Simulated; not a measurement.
# ZnCl3: a trial structure relaxed

Where does this trial cell of ZnCl3 go when cell and atoms are let free?

Computed with an electronic-structure code (DFT PBE, scalar-relativistic, plane waves, PAW, unless a step's input says otherwise).

## Step 1: The starting structure

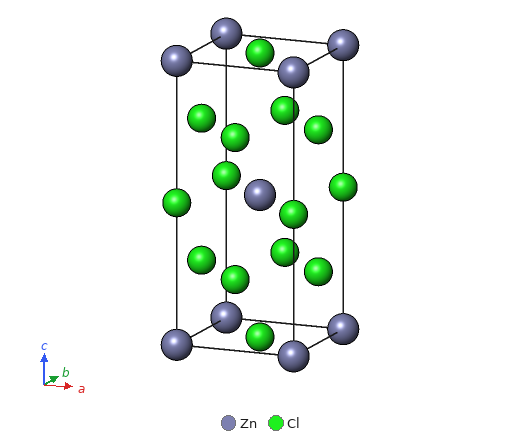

The starting structure, seen slightly off an axis (zinc blue, chlorine green). Atoms on the faces are drawn again on the opposite ones. The cell drawn here is the conventional one.

As a file:

```cif
data_structure
_symmetry_space_group_name_H-M 'I4/mmm'
_symmetry_Int_Tables_number 139
_cell_length_a 4.2499
_cell_length_b 4.2499
_cell_length_c 9.7762
_cell_angle_alpha 90.000
_cell_angle_beta 90.000
_cell_angle_gamma 90.000
_cell_volume 176.57
loop_
_atom_site_label
_atom_site_type_symbol
_atom_site_symmetry_multiplicity
_atom_site_Wyckoff_symbol
_atom_site_fract_x
_atom_site_fract_y
_atom_site_fract_z
_atom_site_occupancy
Zn1 Zn 2 a 0.00000 0.00000 0.00000 1
Cl1 Cl 2 b 0.50000 0.50000 0.00000 1
Cl2 Cl 4 d 0.00000 0.50000 0.25000 1
```

The cell is invented: species swapped into a database cell of NbGa3 (I4/mmm, No. 139), with Zn on the Nb sites and Cl on the Ga sites. The dimensions are guesses.

## Step 2: A first look at the guess

input.yaml

```yaml
crystal:
  lattice:
    - [-2.12495358, 2.12495358, 4.88809287]
    - [2.12495358, -2.12495358, 4.88809287]
    - [2.12495358, 2.12495358, -4.88809287]
  atoms:
    - { symbol: Zn, position: [0.0, 0.0, 0.0] }
    - { symbol: Cl, position: [0.5, 0.5, 0.0] }
    - { symbol: Cl, position: [0.75, 0.25, 0.5] }
    - { symbol: Cl, position: [0.25, 0.75, 0.5] }
basis:
  ecutwfc: 420
kpoints:
  mp_grid: { grid: [6, 6, 6] }
hamiltonian:
  xc: pbe
scf:
  occupations: { method: gaussian, width: 0.1 }
  lower_state_search: "off"
output:
  forces: true
  stress: true
  eigenvalues: true
```

On the command line:

```
> dft run input.yaml --threads 1 --pin off --max-ram 2560MiB --backend cpu --events-out ev --progress --plain --runs-dir out
```

Log, cut to the lines that bear on the results:

```text
[...]
SCF converged after 8 iterations
Free energy (F): -6556.814518 eV
[...]
E sigma→0 (E₀):  -6556.805441 eV
Entropy (-TS):   -0.018154 eV (-4.538 meV/atom)
Fermi energy:    3.847466 eV
[...]
--- Forces (eV/Å), atoms counted from 1 ---
  atom   1  Zn     0.00000000     0.00000000    -0.00000000
  atom   2  Cl     0.00000000    -0.00000000    -0.00000000
  atom   3  Cl    -0.00000000     0.00000000     0.00000000
  atom   4  Cl     0.00000000     0.00000000     0.00000000
[...]
--- Stress (GPa, compression-positive) ---
       -5.269308       0.000000      -0.000000
        0.000000      -5.269308       0.000000
        0.000000       0.000000       1.233985
  P = ⅓ Tr σ = -3.1015 GPa (-31.015 kbar)
--- Band table (eV; the first three rows and the last of 30) ---
  k-point 0: bands = ["-11.0967", "-9.5752", "-9.1663", "-2.8784", "-2.8549", "-2.8549", "-2.8352", "-2.8234", "-0.0268", "0.8389", "0.8389", "1.6661", "1.6661", "2.5060", "2.7913", "3.6463", "3.8193", "3.8193", "9.6572", "11.1406", "11.1406"]
[...]
```

It took 3.2 s on 1 thread of Arm Neoverse V2, shared host; peak memory 0.37 GiB.

Read-out: pressure -3.1 GPa, largest force 0.00 eV/Å, gap on this mesh none (metal). The coarse relaxation is skipped.

## Step 3: Final relaxation

input.yaml, as its differences from that of step 2:

```diff
@@ -13,3 +13,3 @@
 kpoints:
-  mp_grid: { grid: [6, 6, 6] }
+  mp_grid: { grid: [16, 16, 16] }
 hamiltonian:
@@ -18,3 +18,2 @@
   occupations: { method: gaussian, width: 0.1 }
-  lower_state_search: "off"
 output:
@@ -23 +22,6 @@
   eigenvalues: true
+relax:
+  adjacent_minimum: "off"
+  f_tol: 0.01
+  max_steps: 80
+  cell: { stress_tol: 0.05 }
```

On the command line:

```
> dft run input.yaml --threads 1 --pin off --max-ram 2560MiB --backend cpu --events-out ev --progress --plain --runs-dir out
```

Log:

```text
Warning: RAYON_NUM_THREADS=1 ignored (pool sized by the plan → 1); use --threads N
Engine: dft, aarch64-unknown-linux-gnu
Pseudopotentials: kind: paw
Pseudopotential: Zn, paw, valence charge 12, recommended cutoff 420 eV (normal), Zn.paw
Pseudopotential: Cl, paw, valence charge 7, recommended cutoff 420 eV (normal), Cl.paw
Functional definition: PBE
  parameter kappa = 0.804
  parameter beta = 0.06672455060314922
  exchange = pbe_x(kappa = kappa, mu = beta*pi^2/3)
  correlation = pbe_c(beta = beta)
Crystal: 4 atoms, lattice volume = 88.287 Å³
Basis set: ecut = 420 eV, 1713 PW (Γ), exchange–correlation on 80×80×80 points (8 copies of the dense FFT grid, shifted against one another)
Bands: 21, of which v1, the nominal top of the filled ones, is band 17 counted from 1 (16 counted from 0)
Symmetry: 16 space group operations
Space group: I4/mmm (ITA 139), of the structure as read, at distance tolerance 4.5e-5 Å
k-points: 349 of 4096
Non-local potential: Zn, projectors of the file, l = 0: 2, l = 1: 2, l = 2: 3, l = 3: 1
Non-local potential: Cl, projectors of the file, l = 0: 2, l = 1: 2, l = 2: 2
PAW form: soft (Blöchl's): semilocal exchange-correlation on the pseudo side does not see the compensation charge
PAW one-centre angular grid: Zn, 590 points (default); XC on 64 Gauss nodes
PAW one-centre angular grid: Cl, 110 points (default); XC on 64 Gauss nodes
Initial density: superposition of atomic densities (neutral atoms: chi_scale 0, normalization atom), corrected by the library's trained network
Initial wavefunctions: pseudopotential atomic-orbital guess
Functional: x = pbe(κ = 0.804, μ = 0.2195149727645171), c = pbe(β = 0.06672455060314922)
SCF iter   1: F=—  HF=-6556.829494 eV  |F-HF|=—  |Δ(HF+E_count)|=         —  Δρ=5.67e-3  dr2=5.49e-2  ethr=1.77e-3  ⟨swp⟩=5.9  Hψ=34194  notcnv=0
preconditioner: auto → Kerker (q_TF=auto, 2.316 Å⁻¹)  [metal: Δε(μ)=0.005 eV  Ē_g=9.911 eV  σ=0.100 eV  W_gap=0.03  n_scr=14 (ndim 8)  ℏωp=22.7 eV  f_vac=0.000  D(μ)=3.60/eV (n_scr^D=32)]
SCF iter   2: F=—  HF=-6556.820812 eV  |F-HF|=—  |Δ(HF+E_count)|=   8.68e-3  Δρ=2.88e-3  dr2=1.88e-2  ethr=1.66e-4  ⟨swp⟩=1.0  Hψ=10121  notcnv=0
SCF iter   3: F=—  HF=-6556.817377 eV  |F-HF|=—  |Δ(HF+E_count)|=   3.44e-3  Δρ=1.29e-3  dr2=1.42e-3  ethr=5.70e-5  ⟨swp⟩=2.6  Hψ=12105  notcnv=0
SCF iter   4: F=—  HF=-6556.816732 eV  |F-HF|=—  |Δ(HF+E_count)|=   6.45e-4  Δρ=5.60e-4  dr2=4.30e-4  ethr=4.31e-6  ⟨swp⟩=2.0  Hψ=9227  notcnv=0
SCF iter   5: F=—  HF=-6556.816638 eV  |F-HF|=—  |Δ(HF+E_count)|=   9.37e-5  Δρ=1.74e-4  dr2=7.18e-5  ethr=1.30e-6  ⟨swp⟩=2.0  Hψ=12059  notcnv=0
SCF iter   6: F=—  HF=-6556.816633 eV  |F-HF|=—  |Δ(HF+E_count)|=   4.90e-6  Δρ=7.55e-5  dr2=8.81e-6  ethr=2.18e-7  ⟨swp⟩=2.0  Hψ=13099  notcnv=0
SCF iter   7: F=—  HF=-6556.816635 eV  |F-HF|=—  |Δ(HF+E_count)|=   2.19e-6  Δρ=1.68e-5  dr2=3.30e-7  ethr=2.67e-8  ⟨swp⟩=2.9  Hψ=14506  notcnv=0
SCF iter   8: F=-6556.816636 eV  HF=-6556.816636 eV  |F-HF|=1.29e-8  |Δ(HF+E_count)|=   1.74e-7  Δρ=3.95e-6  dr2=1.69e-8  ethr=3.03e-10  ⟨swp⟩=5.0  Hψ=30992  notcnv=0
SCF 1 converged in 8 iterations: F = -6556.816636 eV  dr2 = 1.69e-8
relax step   1: F+E_penalty+E_count = -6556.81663567 eV  Δ(F+E_penalty+E_count) = +0.000e0 eV  max|allowed force component| = 6.939e-18 eV/Å  Δτ_max = 0.0000 Å  P = -3.092 GPa  Ω = 88.287 Å³  (8 SCF iters, dr2 threshold 1.00e-7 eV, accepted)
Crystal: 4 atoms, lattice volume = 82.322 Å³
Basis set: ecut = 420 eV, 1637 PW (Γ), exchange–correlation on 80×80×80 points (8 copies of the dense FFT grid, shifted against one another)
Initial density: handed on by an earlier stage of this run
Initial wavefunctions: those handed on with the density
iter 1 solved again at ethr=5.65e-4 eV; its pass at ethr=3.10e-3 eV (dr2=1.87e-1 eV) is discarded
SCF iter   1: F=—  HF=-6557.158548 eV  |F-HF|=—  |Δ(HF+E_count)|=         —  Δρ=9.25e-3  dr2=1.85e-1  ethr=5.65e-4  ⟨swp⟩=1.0  Hψ=50210  notcnv=0
preconditioner: auto → Kerker (q_TF=auto, 2.343 Å⁻¹)  [metal: Δε(μ)=0.010 eV  Ē_g=10.312 eV  σ=0.100 eV  W_gap=0.05  n_scr=14 (ndim 8)  ℏωp=23.5 eV  f_vac=0.000  D(μ)=2.56/eV (n_scr^D=14)]
SCF iter   2: F=—  HF=-6557.133274 eV  |F-HF|=—  |Δ(HF+E_count)|=   2.53e-2  Δρ=5.06e-3  dr2=5.98e-2  ethr=5.62e-4  ⟨swp⟩=1.7  Hψ=7678  notcnv=0
SCF iter   3: F=—  HF=-6557.125589 eV  |F-HF|=—  |Δ(HF+E_count)|=   7.69e-3  Δρ=3.08e-3  dr2=1.53e-2  ethr=1.81e-4  ⟨swp⟩=2.0  Hψ=14106  notcnv=0
SCF iter   4: F=—  HF=-6557.119434 eV  |F-HF|=—  |Δ(HF+E_count)|=   6.15e-3  Δρ=1.07e-3  dr2=1.36e-3  ethr=4.64e-5  ⟨swp⟩=2.1  Hψ=10266  notcnv=0
SCF iter   5: F=—  HF=-6557.119461 eV  |F-HF|=—  |Δ(HF+E_count)|=   2.72e-5  Δρ=3.87e-4  dr2=1.15e-4  ethr=4.13e-6  ⟨swp⟩=2.4  Hψ=15570  notcnv=0
SCF iter   6: F=—  HF=-6557.119441 eV  |F-HF|=—  |Δ(HF+E_count)|=   2.01e-5  Δρ=1.19e-4  dr2=1.79e-5  ethr=3.49e-7  ⟨swp⟩=2.4  Hψ=11053  notcnv=0  defer=1
SCF iter   7: F=—  HF=-6557.119452 eV  |F-HF|=—  |Δ(HF+E_count)|=   1.14e-5  Δρ=3.88e-5  dr2=2.07e-6  ethr=5.43e-8  ⟨swp⟩=2.5  Hψ=13238  notcnv=0  defer=1
SCF iter   8: F=-6557.119453 eV  HF=-6557.119453 eV  |F-HF|=2.22e-8  |Δ(HF+E_count)|=   3.69e-7  Δρ=1.15e-5  dr2=1.92e-7  ethr=1.21e-9  ⟨swp⟩=7.7  Hψ=42657  notcnv=0
SCF 2 converged in 8 iterations: F = -6557.119453 eV  dr2 = 1.92e-7
relax step   2: F+E_penalty+E_count = -6557.11945275 eV  Δ(F+E_penalty+E_count) = -3.028e-1 eV  max|allowed force component| = 6.939e-18 eV/Å  Δτ_max = 0.0000 Å  P = -0.842 GPa  Ω = 82.322 Å³  energy of the carried Pulay correction = +7.514e-4 eV  (8 SCF iters, dr2 threshold 4.00e-7 eV, accepted)
Crystal: 4 atoms, lattice volume = 80.753 Å³
Basis set: ecut = 420 eV, 1581 PW (Γ), exchange–correlation on 80×80×80 points (8 copies of the dense FFT grid, shifted against one another)
iter 1 solved again at ethr=3.47e-4 eV; its pass at ethr=3.10e-3 eV (dr2=1.15e-1 eV) is discarded
SCF iter   1: F=—  HF=-6557.380945 eV  |F-HF|=—  |Δ(HF+E_count)|=         —  Δρ=7.13e-3  dr2=1.12e-1  ethr=3.47e-4  ⟨swp⟩=1.7  Hψ=53714  notcnv=0
preconditioner: auto → Kerker (q_TF=auto, 2.350 Å⁻¹)  [metal: Δε(μ)=0.000 eV  Ē_g=10.449 eV  σ=0.100 eV  W_gap=0.00  n_scr=14 (ndim 8)  ℏωp=23.7 eV  f_vac=0.000  D(μ)=2.39/eV (n_scr^D=14)]
SCF iter   2: F=—  HF=-6557.363335 eV  |F-HF|=—  |Δ(HF+E_count)|=   1.76e-2  Δρ=3.29e-3  dr2=1.92e-2  ethr=3.40e-4  ⟨swp⟩=1.6  Hψ=8849  notcnv=0
SCF iter   3: F=—  HF=-6557.359260 eV  |F-HF|=—  |Δ(HF+E_count)|=   4.07e-3  Δρ=1.25e-3  dr2=3.87e-3  ethr=5.82e-5  ⟨swp⟩=2.0  Hψ=13172  notcnv=0
SCF iter   4: F=—  HF=-6557.358507 eV  |F-HF|=—  |Δ(HF+E_count)|=   7.53e-4  Δρ=7.94e-4  dr2=5.80e-4  ethr=1.17e-5  ⟨swp⟩=2.6  Hψ=13691  notcnv=0
SCF iter   5: F=—  HF=-6557.358383 eV  |F-HF|=—  |Δ(HF+E_count)|=   1.24e-4  Δρ=2.93e-4  dr2=8.15e-5  ethr=1.76e-6  ⟨swp⟩=2.8  Hψ=14257  notcnv=0
SCF iter   6: F=—  HF=-6557.358390 eV  |F-HF|=—  |Δ(HF+E_count)|=   7.50e-6  Δρ=8.84e-5  dr2=1.14e-5  ethr=2.47e-7  ⟨swp⟩=2.8  Hψ=14152  notcnv=0
SCF iter   7: F=—  HF=-6557.358395 eV  |F-HF|=—  |Δ(HF+E_count)|=   4.86e-6  Δρ=3.34e-5  dr2=7.46e-7  ethr=3.45e-8  ⟨swp⟩=2.3  Hψ=12609  notcnv=0
SCF iter   8: F=-6557.358396 eV  HF=-6557.358396 eV  |F-HF|=9.13e-9  |Δ(HF+E_count)|=   4.46e-7  Δρ=6.33e-6  dr2=3.01e-8  ethr=1.21e-9  ⟨swp⟩=7.6  Hψ=43471  notcnv=0
SCF 3 converged in 8 iterations: F = -6557.358396 eV  dr2 = 3.01e-8
relax step   3: F+E_penalty+E_count = -6557.35839558 eV  Δ(F+E_penalty+E_count) = -2.389e-1 eV  max|allowed force component| = 1.561e-17 eV/Å  Δτ_max = 0.0000 Å  P = +0.288 GPa  Ω = 80.753 Å³  energy of the carried Pulay correction = +9.667e-4 eV  (8 SCF iters, dr2 threshold 4.00e-7 eV, accepted)
[... from here on, the SCF cycles and remarks between the steps are left out ...]
relax step   4: F+E_penalty+E_count = -6557.51612077 eV  Δ(F+E_penalty+E_count) = -1.577e-1 eV  max|allowed force component| = 7.806e-18 eV/Å  Δτ_max = 0.0000 Å  P = +1.094 GPa  Ω = 80.637 Å³  energy of the carried Pulay correction = +9.926e-4 eV  (8 SCF iters, dr2 threshold 4.00e-7 eV, accepted)
relax step   5: F+E_penalty+E_count = -6557.60958494 eV  Δ(F+E_penalty+E_count) = -9.346e-2 eV  max|allowed force component| = 6.505e-18 eV/Å  Δτ_max = 0.0000 Å  P = +0.840 GPa  Ω = 82.585 Å³  energy of the carried Pulay correction = +7.500e-4 eV  (8 SCF iters, dr2 threshold 4.00e-7 eV, accepted)
relax step   6: F+E_penalty+E_count = -6557.65455189 eV  Δ(F+E_penalty+E_count) = -4.497e-2 eV  max|allowed force component| = 5.204e-18 eV/Å  Δτ_max = 0.0000 Å  P = +0.283 GPa  Ω = 85.218 Å³  energy of the carried Pulay correction = +4.276e-4 eV  (6 SCF iters, dr2 threshold 4.00e-7 eV, accepted)
relax step   7: F+E_penalty+E_count = -6557.65961900 eV  Δ(F+E_penalty+E_count) = -5.067e-3 eV  max|allowed force component| = 1.735e-18 eV/Å  Δτ_max = 0.0000 Å  P = -0.026 GPa  Ω = 86.631 Å³  energy of the carried Pulay correction = +2.584e-4 eV  (6 SCF iters, dr2 threshold 4.00e-7 eV, accepted)
relax step   8: F+E_penalty+E_count = -6557.69283593 eV  Δ(F+E_penalty+E_count) = -3.322e-2 eV  max|allowed force component| = 2.168e-18 eV/Å  Δτ_max = 0.0000 Å  P = +0.486 GPa  Ω = 86.631 Å³  stress off target by 1.41e0 GPa  SCF on the basis re-selected at this cell (its energy is not comparable with the rows above)  (9 SCF iters)
relax step   9: F+E_penalty+E_count = -6557.70807888 eV  Δ(F+E_penalty+E_count) = -1.524e-2 eV  max|allowed force component| = 4.120e-18 eV/Å  Δτ_max = 0.0000 Å  P = +0.266 GPa  Ω = 88.713 Å³  energy of the carried Pulay correction = -2.682e-4 eV  (6 SCF iters, dr2 threshold 4.00e-7 eV, accepted)
relax step  10: F+E_penalty+E_count = -6557.71577627 eV  Δ(F+E_penalty+E_count) = -7.697e-3 eV  max|allowed force component| = 1.952e-18 eV/Å  Δτ_max = 0.0000 Å  P = +0.102 GPa  Ω = 91.214 Å³  energy of the carried Pulay correction = -5.809e-4 eV  (6 SCF iters, dr2 threshold 4.00e-7 eV, accepted)
relax step  11: F+E_penalty+E_count = -6557.71619217 eV  Δ(F+E_penalty+E_count) = -4.159e-4 eV  max|allowed force component| = 3.036e-18 eV/Å  Δτ_max = 0.0000 Å  P = -0.018 GPa  Ω = 92.204 Å³  energy of the carried Pulay correction = -7.038e-4 eV  (6 SCF iters, dr2 threshold 8.12e-8 eV, accepted)
Basis set: ecut = 420 eV, 1825 PW (Γ), exchange–correlation on 96×96×96 points (8 copies of the dense FFT grid, shifted against one another)
iter 1 solved again at ethr=9.11e-7 eV; its pass at ethr=3.10e-3 eV (dr2=3.01e-4 eV) is discarded
SCF iter   1: F=—  HF=-6557.713280 eV  |F-HF|=—  |Δ(HF+E_count)|=         —  Δρ=4.49e-4  dr2=6.14e-6  ethr=9.11e-7  ⟨swp⟩=2.6  Hψ=51198  notcnv=0
preconditioner: auto → Kerker (q_TF=auto, 2.299 Å⁻¹)  [metal: Δε(μ)=0.009 eV  Ē_g=10.474 eV  σ=0.100 eV  W_gap=0.05  n_scr=20 (ndim 8)  ℏωp=22.2 eV  f_vac=0.000  D(μ)=1.42/eV (n_scr^D=2)]
SCF iter   2: F=—  HF=-6557.716182 eV  |F-HF|=—  |Δ(HF+E_count)|=   2.90e-3  Δρ=2.35e-4  dr2=3.13e-6  ethr=1.86e-8  ⟨swp⟩=2.0  Hψ=12206  notcnv=0
SCF iter   3: F=—  HF=-6557.716975 eV  |F-HF|=—  |Δ(HF+E_count)|=   7.93e-4  Δρ=8.04e-5  dr2=2.04e-7  ethr=9.49e-9  ⟨swp⟩=2.0  Hψ=11928  notcnv=0
SCF iter   4: F=—  HF=-6557.717101 eV  |F-HF|=—  |Δ(HF+E_count)|=   1.26e-4  Δρ=6.52e-6  dr2=3.74e-8  ethr=6.17e-10  ⟨swp⟩=2.0  Hψ=12967  notcnv=0
SCF iter   5: F=—  HF=-6557.717101 eV  |F-HF|=—  |Δ(HF+E_count)|=   2.40e-7  Δρ=3.48e-6  dr2=9.21e-9  ethr=1.13e-10  ⟨swp⟩=2.1  Hψ=10990  notcnv=0
SCF iter   6: F=—  HF=-6557.717101 eV  |F-HF|=—  |Δ(HF+E_count)|=   8.45e-8  Δρ=1.02e-6  dr2=9.50e-10  ethr=2.79e-11  ⟨swp⟩=2.0  Hψ=11688  notcnv=0
SCF iter   7: F=—  HF=-6557.717101 eV  |F-HF|=—  |Δ(HF+E_count)|=   9.34e-9  Δρ=2.98e-7  dr2=1.10e-10  ethr=2.88e-12  ⟨swp⟩=2.1  Hψ=10226  notcnv=0
SCF iter   8: F=-6557.717101 eV  HF=-6557.717101 eV  |F-HF|=6.37e-12  |Δ(HF+E_count)|=  1.34e-10  Δρ=1.76e-7  dr2=2.64e-11  ethr=1.00e-12  ⟨swp⟩=4.0  Hψ=25185  notcnv=0
SCF 12 converged in 8 iterations: F = -6557.717101 eV  dr2 = 2.64e-11
relax step  12: F+E_penalty+E_count = -6557.71710139 eV  Δ(F+E_penalty+E_count) = -9.092e-4 eV  max|allowed force component| = 2.819e-18 eV/Å  Δτ_max = 0.0000 Å  P = -0.011 GPa  Ω = 92.204 Å³  stress off target by 2.79e-2 GPa  SCF on the basis re-selected at this cell (its energy is not comparable with the rows above)  (8 SCF iters)
basis re-selected at this cell: Δ(F+E_penalty+E_count) = -9.092e-4 eV, ΔP = +0.007 GPa vs the last step (what re-selecting the basis moved, of the pressure what is left beyond the Pulay correction that the steps carried, after the strain that the cell walked since its last selection, with what the two solves' SCF thresholds leave and, on support functions, any second-order correction that the steps lacked; it is no measure of the basis error at this ecutwfc). The dense FFT grid was sized anew with the basis: this SCF ran on 48×48×48 points, the steps before it on 45×45×45, so part of this shift can come from that change (see relax.cell in the input reference). This SCF's stress stands 2.79e-2 GPa from its target on what of the cell is left free (relax.cell.stress_tol is 5.00e-2 GPa) and its largest allowed force component is 2.82e-18 eV/Å (relax.f_tol is 1.00e-2 eV/Å): within both
SCF converged after 8 iterations
Free energy (F): -6557.717101 eV
Harris-Foulkes:  -6557.717101 eV  (|F-HF|=6.37e-12)
Internal energy: -6557.710012 eV  (E = F + TS)
E sigma→0 (E₀):  -6557.713557 eV
Entropy (-TS):   -0.007089 eV (-1.772 meV/atom)
Fermi energy:    4.470605 eV
--- Per-component energies (eV) ---
  E_band       = -73.891761
  E_kinetic    = 607.958801
  E_local      = -2665.642402  (includes V_loc(G=0)·N_el)
  E_nonlocal   = 703.163047
  E_hartree    = 1042.076891
  E_xc         = -453.970796
  E_vxc        = -411.806913  (∫ρ·V_xc dr)
  E_paw        = -3807.574653  (= ΣΔE_a)
  E_vpaw       = -391.717821  (= ΣTr[D̂ρ^β])
  E_aug_tail   = -0.000088  (compensation charges beyond the density's cutoff)
  E_ewald      = -1983.720813
  E_smearing   = -0.007089  (= −TS)
  E_closure    = 0.000000  (closes the sum)
  Σ components = -6557.717101   (vs F -6557.717101, Δ=0.00e0)
--- Forces (eV/Å), atoms counted from 1 ---
  atom   1  Zn     0.00000000     0.00000000     0.00000000
  atom   2  Cl    -0.00000000     0.00000000     0.00000000
  atom   3  Cl     0.00000000    -0.00000000     0.00000000
  atom   4  Cl     0.00000000    -0.00000000     0.00000000
  max |Σ_I F_I| component: 6.07e-18 eV/Å
--- Stress (GPa, compression-positive) ---
       -0.027936       0.000000       0.000000
        0.000000      -0.027936       0.000000
        0.000000       0.000000       0.023592
  P = ⅓ Tr σ = -0.0108 GPa (-0.108 kbar)
--- Band table (eV; the first three rows and the last of 349) ---
  k-point 0: bands = ["-12.1081", "-11.6579", "-8.6052", "-2.6761", "-2.6049", "-2.5731", "-2.5731", "-2.5725", "-0.6358", "-0.1534", "-0.1534", "0.3835", "0.3835", "1.6567", "2.7682", "3.2204", "4.9156", "4.9156", "9.3605", "11.0040", "11.2263"]
  k-point 1: bands = ["-12.0609", "-11.6347", "-8.6924", "-2.6752", "-2.6411", "-2.5800", "-2.5770", "-2.5742", "-0.5772", "-0.2290", "0.0450", "0.1926", "0.3281", "1.6741", "3.1305", "3.1663", "4.5433", "4.9450", "9.3522", "11.0007", "11.3395"]
  k-point 2: bands = ["-11.9263", "-11.5657", "-8.9250", "-2.7471", "-2.6711", "-2.5968", "-2.5776", "-2.5760", "-0.4645", "-0.3767", "-0.1475", "0.1713", "0.6071", "1.7192", "3.0175", "3.5470", "3.9975", "5.0299", "9.2755", "10.9749", "11.0396"]
  k-point 348: bands = ["-12.0385", "-11.7386", "-8.6055", "-2.6746", "-2.6049", "-2.5890", "-2.5716", "-2.5716", "-0.2031", "-0.2031", "0.0838", "0.4415", "0.4415", "0.5244", "3.2311", "3.2729", "4.9159", "4.9159", "8.5979", "10.6074", "10.7766"]
--- Relaxed structure (10 steps of the walk, 10 accepted, 2 SCFs on fresh bases) ---
  F+E_penalty+E_count = -6557.71710139 eV   max|allowed force component| = 2.819e-18 eV/Å   (the final SCF, on the basis selected at the relaxed cell)
  cell:  # Å, volume = 92.2036 Å³
    - [-1.875241318534205, 1.875241318534205, 6.555011958016973]
    - [1.875241318534205, -1.875241318534205, 6.555011958016973]
    - [1.875241318534205, 1.875241318534205, -6.555011958016973]
  atoms:
    - { symbol: Zn, position: [-2.7144506731437213e-35, 4.155369749515777e-34, 3.895756356348676e-34] }
    - { symbol: Cl, position: [0.49999999999999994, 0.49999999999999994, 2.9180403328945934e-34] }
    - { symbol: Cl, position: [0.7500000000000001, 0.24999999999999992, 0.5000000000000001] }
    - { symbol: Cl, position: [0.24999999999999992, 0.7500000000000001, 0.5000000000000001] }
```

Wall time 7.5 min (1 thread of Arm Neoverse V2, shared host); peak memory 0.83 GiB.

Step by step:

```csv
step,E - E(step 1) (eV/cell),largest force component (eV/Å),pressure (GPa),volume (Å³)
1,0.0000,0.0000,-3.09,88.29
2,-0.3028,0.0000,-0.84,82.32
3,-0.5418,0.0000,0.29,80.75
4,-0.6995,0.0000,1.09,80.64
5,-0.7929,0.0000,0.84,82.59
6,-0.8379,0.0000,0.28,85.22
7,-0.8430,0.0000,-0.03,86.63
8,-0.8762,0.0000,0.49,86.63
9,-0.8914,0.0000,0.27,88.71
10,-0.8991,0.0000,0.10,91.21
11,-0.8996,0.0000,-0.02,92.20
12,-0.9005,0.0000,-0.01,92.20
```

Step 1 is the start. Steps 8, 12 each repeat the geometry before them on a plane-wave basis chosen anew, so the energy can jump there without any move.

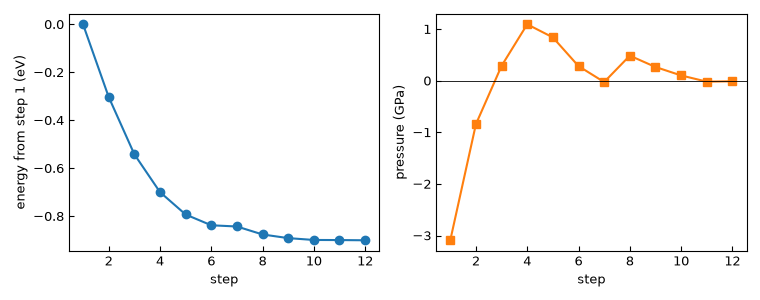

Energy and pressure along the relaxation.

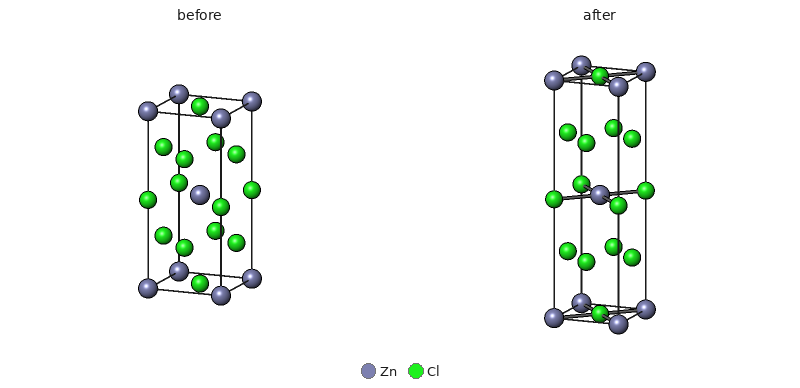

The structure before (left) and after (right) the relaxation, drawn at the same scale.

Lengths and angles in the start's conventional setting:

|  | before | after | change |
| --- | --- | --- | --- |
| a (Å) | 4.250 | 3.750 | -11.8 % |
| b (Å) | 4.250 | 3.750 | -11.8 % |
| c (Å) | 9.776 | 13.110 | +34.1 % |
| volume (Å³/atom) | 22.07 | 23.05 | +4.4 % |
| shortest distance (Å) | 3.005 | 2.652 | -11.8 % |
| space group (0.01 Å) | I4/mmm | I4/mmm | same |

Forces and stress were held to the start's 16 operations: a distortion of lower symmetry was not tested.

(Continued in part 2 of 2.)
